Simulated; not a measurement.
Single-point calculation of CH$_{2}$AlF$_{2}$ (charge +1)

- system: CH$_{2}$AlF$_{2}$, charge +1
- method: RKS r2SCAN-D4/def2-TZVPP

The geometry comes from this level: PBE0-D4/def2-TZVP.

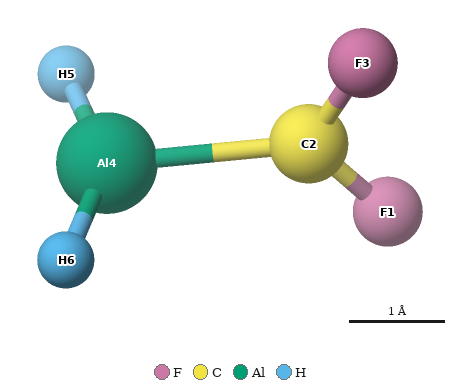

*The input geometry (ball-and-stick view, seen at a tilt; atoms are numbered from 1 in the order of the input). Sticks mark near contacts.*

Bond lengths as drawn: Al–C 2.14 Å, Al–H 1.56 Å and C–F 1.26 Å.

The input
```yaml
crystal:
  periodic: [false, false, false]
  atoms:
    - {symbol: F, position_ang: [-0.338204, -2.253144, 0.156426]}
    - {symbol: C, position_ang: [-0.194356, -1.106476, 0.647557]}
    - {symbol: F, position_ang: [0.218624, -1.162705, 1.832055]}
    - {symbol: Al, position_ang: [-0.601839, 0.713932, -0.401654]}
    - {symbol: H, position_ang: [0.730210, 1.120095, -1.101350]}
    - {symbol: H, position_ang: [-2.099484, 1.047391, -0.128211]}
basis:
  gaussian: {orbitals: def2-TZVPP}
total_charge: 1
hamiltonian: {xc: r2scan, dispersion: d4}
```

Launch command:
```bash
dft run in.yaml --threads 2 --pin off --events-out ev --progress --plain --max-ram 4352MiB
```

What the program printed
```
Functional definition: r2SCAN
  name "r2SCAN"
  cite "Furness, Kaplan, Ning, Perdew & Sun, J. Phys. Chem. Lett. 11, 8208 (2020) doi:10.1021/acs.jpclett.0c02405"
  cite "Furness, Kaplan, Ning, Perdew & Sun, J. Phys. Chem. Lett. 11, 9248 (2020) doi:10.1021/acs.jpclett.0c03077"
  parent r2scan
  parameter k0 = 0.174
  parameter k1 = 0.065
  parameter a1 = 4.9479
  exchange = r2scan_x(k0 = k0, k1 = k1, a1 = a1)
  correlation = r2scan_c
879 factors; their error is unknown
mean field evaluation 1: about -13081.6160 eV, gradient 7.2e1 eV
mean field evaluation 2: about -13061.9937 eV, gradient 1.3e2 eV
mean field evaluation 4: about -13089.4487 eV, gradient 1.2e1 eV
mean field evaluation 8: about -13089.7697 eV, gradient 6.0e-2 eV
mean field evaluation 16: about -13089.7588 eV, gradient 1.2e-5 eV
mean field -13089.75878698 eV, -481.0397628643 hartree, gradient 1.2e-5 eV, S^2 0.000000; 0 other end points of the search recorded, 0 dependent functions left out
reference -13089.75879821 eV, -481.0397632772 hartree; 19, 19 occupied and 144, 144 virtual orbitals, 879 factors
Total energy: -13089.77430656 eV, -481.0403331984 hartree
```

Key numbers

| quantity | value |
| --- | --- |
| outcome | converged |
| total energy | −13089.7743 eV |
| mean-field energy | −13089.7588 eV |
| dispersion energy | −0.0155 eV |
| SCF solution under orbital rotations | stable |
| hardware | 2 threads of Intel Xeon, 31 GiB of memory available, shared host |
| wall time | 2.2 s (CPU time 4.1 s) |
| peak memory | 0.19 GiB |
